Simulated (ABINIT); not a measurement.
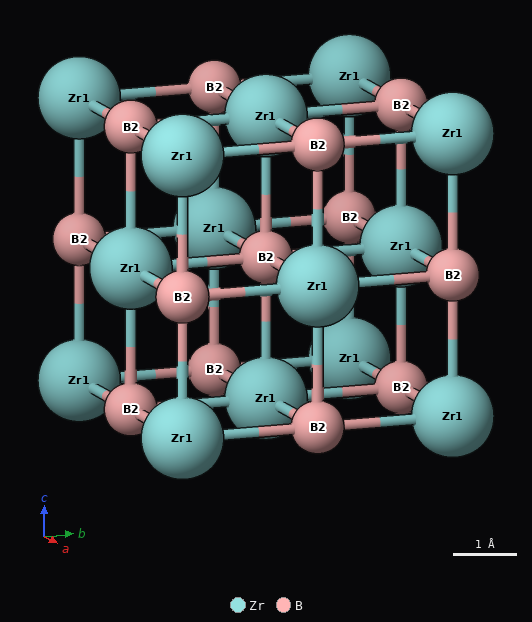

Fig. 1: The structure (ball-and-stick view of the cell 4 times as large as that of the calculation, set on its symmetry axes, seen slightly off an axis; atoms are numbered from 1 in the order of the input).

# Run report: ZrB, density-of-states run (part 1 of 2)

The run: density-of-states run of ZrB (2 atoms in the cell). Method and program: Kohn-Sham DFT of a periodic cell, WC, DFT+U, JTH PAW PBE v2.0, no spin polarisation (ABINIT 10.8.3).

The structure derives from an entry of the Crystallography Open Database.

**Input**
```
# Datasets: ground state, then fixed potential
ndtset 2

# Pseudopotentials
pp_dirpath "./"
pseudos "Zr.GGA_PBE-JTH.xml, B.GGA_PBE-JTH.xml"

# Structure
acell 3*1.0 Angstrom
rprim
     0.0000000000     2.3250000000     2.3250000000
     2.3250000000     0.0000000000     2.3250000000
     2.3250000000     2.3250000000     0.0000000000
ntypat 2
znucl 40 5
natom 2
typat 1 2
xred
     0.0000000000     0.0000000000     0.0000000000
     0.5000000000     0.5000000000     0.5000000000

# Plane-wave basis
ecut 17.0
pawecutdg 34.0

# Exchange and correlation
ixc 23

# Bands and occupations
occopt 3
tsmear 0.00073499

# DFT+U
usepawu 4
lpawu 2 -1
upawu 3.0 0.0 eV
jpawu 0.0 0.0 eV
dmatpuopt 3

# SCF cycle
nstep 100

# Output
iomode 3
prtwf 0
prteig 0
prtebands 0
enunit 1
prtden1 1

# Dataset 1
kptopt1 1
ngkpt1 10 10 10
nshiftk1 1
shiftk1 0.0 0.0 0.0
nband1 12
tolvrs1 1.0e-12

# Dataset 2: density of states
iscf2 -3
getden2 1
nband2 14
nbdbuf2 2
tolwfr2 1.0e-10
kptopt2 1
ngkpt2 14 14 14
nshiftk2 1
shiftk2 0.0 0.0 0.0
prtdos2 2
dosdeltae2 0.02 eV
```

Launched with:
```bash
abinit run.abi > log 2>&1
```

**Log**
```
.Version 10.8.3 of ABINIT
 DATASET    1 : space group Fm -3 m (#225); Bravais cF (face-center cubic)
================================================================================
 Values of the parameters that define the memory need for DATASET  1.
     intxc =       0    ionmov =       0      iscf =      17    lmnmax =      18
     lnmax =       6     mgfft =      24  mpssoang =       3    mqgrid =    3001
     natom =       2  nloc_mem =       2    nspden =       1   nspinor =       1
    nsppol =       1      nsym =      48    n1xccc =       1    ntypat =       2
    occopt =       3   xclevel =       2
       mpw =         577          nfft =       13824          nkpt =          47
 PAW method is used; the additional fine FFT grid is defined by:
   mgfftf=        36    nfftf =     46656
================================================================================
================================================================================

 DATASET    2 : space group Fm -3 m (#225); Bravais cF (face-center cubic)
================================================================================
 Values of the parameters that define the memory need for DATASET  2.
     intxc =       0    ionmov =       0      iscf =      -3    lmnmax =      18
     lnmax =       6     mgfft =      24  mpssoang =       3    mqgrid =    3001
     natom =       2  nloc_mem =       2    nspden =       1   nspinor =       1
    nsppol =       1      nsym =      48    n1xccc =       1    ntypat =       2
    occopt =       3   xclevel =       2
       mpw =         579          nfft =       13824          nkpt =         104
 PAW method is used; the additional fine FFT grid is defined by:
   mgfftf=        36    nfftf =     46656
================================================================================
================================================================================

--------------------------------------------------------------------------------
------------- Echo of variables that govern the present computation ------------
--------------------------------------------------------------------------------
 -outvars: echo values of preprocessed input variables --------
            acell      1.8897261259E+00  1.8897261259E+00  1.8897261259E+00 Bohr
              amu      9.12240000E+01  1.08110000E+01
        dmatpuopt           3
        dosdeltae1     0.00000000E+00 Hartree
        dosdeltae2     7.34986444E-04 Hartree
             ecut      1.70000000E+01 Hartree
           enunit           1
           getden1          0
           getden2          1
             iscf1         17
             iscf2         -3
                       outvar_i_n : Printing only first  50 k-points.
              ixc          23
           jdtset        1    2
                       outvar_i_n : Printing only first  50 k-points.
         kptrlatt1      10    0    0      0   10    0      0    0   10
         kptrlatt2      14    0    0      0   14    0      0    0   14
          kptrlen1     6.21350744E+01
          kptrlen2     8.69891041E+01
            lpawu           2      -1
            natom           2
            nband1         12
            nband2         14
           nbdbuf1          0
           nbdbuf2          2
           ndtset           2
            ngfft          24      24      24
          ngfftdg          36      36      36
             nkpt1         47
             nkpt2        104
            nstep         100
             nsym          48
           ntypat           2
                       prtocc : prtvol=0, do not print more k-points.
           occopt           3
        pawecutdg      3.40000000E+01 Hartree
         pawxcdev           0
           prtdos1          0
           prtdos2          2
        prtebands           0
           prteig           0
            prtwf           0
            rprim      0.0000000000E+00  2.3250000000E+00  2.3250000000E+00
                       2.3250000000E+00  0.0000000000E+00  2.3250000000E+00
                       2.3250000000E+00  2.3250000000E+00  0.0000000000E+00
          spgroup         225
           tolvrs1     1.00000000E-12
           tolvrs2     0.00000000E+00
           tolwfr1     0.00000000E+00
           tolwfr2     1.00000000E-10
           tsmear      7.34990000E-04 Hartree
            typat      1  2
            upawu      1.10247967E-01  0.00000000E+00 Hartree
          usepawu           4
           useylm           1
                       outvars : Printing only first  50 k-points.
           xangst      0.0000000000E+00  0.0000000000E+00  0.0000000000E+00
                       2.3250000000E+00  2.3250000000E+00  2.3250000000E+00
            xcart      0.0000000000E+00  0.0000000000E+00  0.0000000000E+00
                       4.3936132427E+00  4.3936132427E+00  4.3936132427E+00
             xred      0.0000000000E+00  0.0000000000E+00  0.0000000000E+00
                       5.0000000000E-01  5.0000000000E-01  5.0000000000E-01
            znucl       40.00000    5.00000

================================================================================

 chkinp: Checking input parameters for consistency, jdtset=   1.

 chkinp: Checking input parameters for consistency, jdtset=   2.

================================================================================
== DATASET  1 ==================================================================

--- !DatasetInfo
iteration_state: {dtset: 1, }
dimensions: {natom: 2, nkpt: 47, mband: 12, nsppol: 1, nspinor: 1, nspden: 1, mpw: 577, }
cutoff_energies: {ecut:  17.0, pawecutdg:  34.0, }
electrons: {nelect:   1.50000000E+01, charge:   0.00000000E+00, occopt:   3.00000000E+00, tsmear:   7.34990000E-04, }
meta: {optdriver: 0, ionmov: 0, optcell: 0, iscf: 17, paral_kgb: 0, }
...

 Exchange-correlation functional for the present dataset will be:
  GGA: Wu Cohen functional - ixc=23
  Z. Wu and R. E. Cohen, PRB 73, 235116 (2006)

 Real(R)+Recip(G) space primitive vectors, cartesian coordinates (Bohr,Bohr^-1):
 R(1)=  0.0000000  4.3936132  4.3936132  G(1)= -0.1138016  0.1138016  0.1138016
 R(2)=  4.3936132  0.0000000  4.3936132  G(2)=  0.1138016 -0.1138016  0.1138016
 R(3)=  4.3936132  4.3936132  0.0000000  G(3)=  0.1138016  0.1138016 -0.1138016
 Unit cell volume ucvol=  1.6962719E+02 bohr^3
 Angles (23,13,12)=  6.00000000E+01  6.00000000E+01  6.00000000E+01 degrees

 Coarse grid specifications (used for wave-functions):

 getcut: wavevector=  0.0000  0.0000  0.0000  ngfft=  24  24  24
         ecut(hartree)=     17.000   => boxcut(ratio)=   2.08106

 Fine grid specifications (used for densities):

 getcut: wavevector=  0.0000  0.0000  0.0000  ngfft=  36  36  36
         ecut(hartree)=     34.000   => boxcut(ratio)=   2.20730

 getcut : COMMENT -
  Note that boxcut > 2.2 ; recall that boxcut=Gcut(box)/Gcut(sphere) = 2
  is sufficient for exact treatment of convolution.
  Such a large boxcut is a waste : you could raise ecut
  e.g. ecut=   41.413422 Hartrees makes boxcut=2

--- Pseudopotential description ------------------------------------------------
- pspini: atom type   1  psp file is ./Zr.GGA_PBE-JTH.xml
 Pseudopotential format is: paw10
 basis_size (lnmax)=  6 (lmn_size= 18), orbitals=   0   0   1   1   2   2
 Spheres core radius: rc_sph= 2.22030268
 Shapefunction is BESSEL type: shapef(r,l)=aa(1,l)*jl(q(1,l)*r)+aa(2,l)*jl(q(2,l)*r)
 Radius for shape functions =  2.22030268
 Compensation charge density is not taken into account in XC energy/potential

- pspini: atom type   2  psp file is ./B.GGA_PBE-JTH.xml
 Pseudopotential format is: paw10
 basis_size (lnmax)=  4 (lmn_size=  8), orbitals=   0   0   1   1
 Spheres core radius: rc_sph= 1.70616958
 Shapefunction is SIN type: shapef(r)=[sin(pi*r/rshp)/(pi*r/rshp)]**2
 Radius for shape functions =  1.40269776
 Compensation charge density is not taken into account in XC energy/potential

   2.96918609E+02                                ecore*ucvol(ha*bohr**3)
--------------------------------------------------------------------------------

 ******************************************
 DFT+U Method used: FLL with no spin polarization in the xc functional
 ******************************************

================================================================================

--- !BeginCycle
iteration_state: {dtset: 1, }
solver: {iscf: 17, nstep: 100, nline: 4, wfoptalg: 10, }
tolerances: {tolvrs: 1.00E-12, }
...

     iter   Etot(hartree)      deltaE(h)  residm     nres2
 ETOT  1  -50.339807647824    -5.034E+01 3.665E-01 1.525E+01
 ETOT  2  -50.355069825259    -1.526E-02 1.109E-02 9.931E-01
 ETOT  3  -50.354939618308     1.302E-04 4.968E-03 1.714E-01
 ETOT  4  -50.354964623787    -2.501E-05 3.316E-03 9.207E-04
 ETOT  5  -50.354965162868    -5.391E-07 1.272E-03 6.965E-05
 ETOT  6  -50.354965351695    -1.888E-07 2.653E-04 2.009E-06
 ETOT  7  -50.354965347647     4.048E-09 2.107E-04 1.614E-07
 ETOT  8  -50.354965347444     2.026E-10 1.389E-04 2.513E-08
 ETOT  9  -50.354965347430     1.416E-11 1.009E-04 1.159E-08
 ETOT 10  -50.354965347416     1.396E-11 8.176E-05 8.500E-10
 ETOT 11  -50.354965347415     1.009E-12 5.874E-05 1.765E-10
 ETOT 12  -50.354965347415     2.416E-13 5.590E-05 2.230E-12
 ETOT 13  -50.354965347415    -2.700E-13 3.268E-05 6.115E-12
 ETOT 14  -50.354965347415     1.421E-13 4.343E-05 3.689E-13

 At SCF step   14       nres2   =  3.69E-13 < tolvrs=  1.00E-12 =>converged.

 Cartesian components of stress tensor (hartree/bohr^3)
  sigma(1 1)= -1.22903895E-03  sigma(3 2)=  0.00000000E+00
  sigma(2 2)= -1.22903895E-03  sigma(3 1)=  0.00000000E+00
  sigma(3 3)= -1.22903895E-03  sigma(2 1)=  0.00000000E+00

--- !ResultsGS
iteration_state: {dtset: 1, }
comment   : Summary of ground state results
lattice_vectors:
- [  0.0000000,   4.3936132,   4.3936132, ]
- [  4.3936132,   0.0000000,   4.3936132, ]
- [  4.3936132,   4.3936132,   0.0000000, ]
lattice_lengths: [   6.21351,    6.21351,    6.21351, ]
lattice_angles: [ 60.000,  60.000,  60.000, ] # degrees, (23, 13, 12)
lattice_volume:   1.6962719E+02
convergence: {deltae:  1.421E-13, res2:  3.689E-13, residm:  4.343E-05, diffor: null, }
etotal    :  -5.03549653E+01
entropy   :   0.00000000E+00
fermie    :   4.19988520E-01
cartesian_stress_tensor: # hartree/bohr^3
- [ -1.22903895E-03,   0.00000000E+00,   0.00000000E+00, ]
- [  0.00000000E+00,  -1.22903895E-03,   0.00000000E+00, ]
- [  0.00000000E+00,   0.00000000E+00,  -1.22903895E-03, ]
pressure_GPa:   3.6160E+01
xred      :
- [  0.0000E+00,   0.0000E+00,   0.0000E+00, Zr]
- [  5.0000E-01,   5.0000E-01,   5.0000E-01,  B]
cartesian_forces: # hartree/bohr
- [ -0.00000000E+00,  -0.00000000E+00,  -0.00000000E+00, ]
- [ -0.00000000E+00,  -0.00000000E+00,  -0.00000000E+00, ]
force_length_stats: {min:   0.00000000E+00, max:   0.00000000E+00, mean:   0.00000000E+00, }
...

 Integrated electronic density in atomic spheres:
 ------------------------------------------------
 Atom  Sphere_radius  Integrated_density
    1        2.22030          9.13483737
    2        1.70617          1.83117380
```
